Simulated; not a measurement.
# Direct or indirect: MgCl2 sheet (P-3m1)

```xyz
3
Lattice="3.6763 0.0067 0.0000 1.8317 3.1873 0.0000 0.0000 0.0000 17.7400" Properties=species:S:1:pos:R:3 pbc="T T T"
Cl   -0.0005   -0.0039   10.2422
Cl    1.8359    1.0611    7.4978
Mg    3.6717    2.1256    8.8700
```

Method: PBE, independent particles, without spin-orbit coupling, line width 0.15 eV (Gaussian). The band structure gives a fundamental gap of 5.97 eV. The spectrum of vertical transitions near the edge:

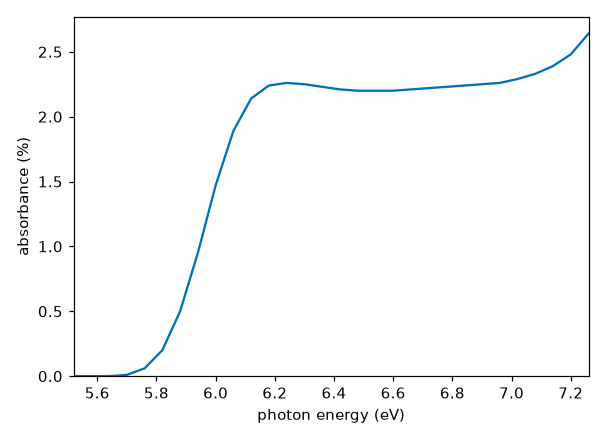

**Question.** Is the gap direct or indirect, and about where do vertical transitions set in?

**Answer.** Direct: the band path has its least direct gap at the fundamental one, 5.97 eV, and the curves rise from there. Lines are broadened by 0.15 eV, which spreads the edge.

Cells made by substitution are models, which may or may not match a known phase.

Measured cost of the runs behind these results (PBE, MgCl2, 3 atoms, k-mesh 7×7×1, cutoff 420 eV), all on 4 threads of Intel Xeon 6975P-C (Granite Rapids), shared host:

| run | dense mesh | wall time |
| --- | --- | --- |
| cell relaxation | – | 9 s |
| SCF and bands | – | 1.9 s |
| SCF and optical response | 18×18×1 | 31 s |

[Logs are printed without paths, hosts, clocks, repeated set-up lines and the standing remarks that a program may print on its own settings, such as how far it seeks lower states.]
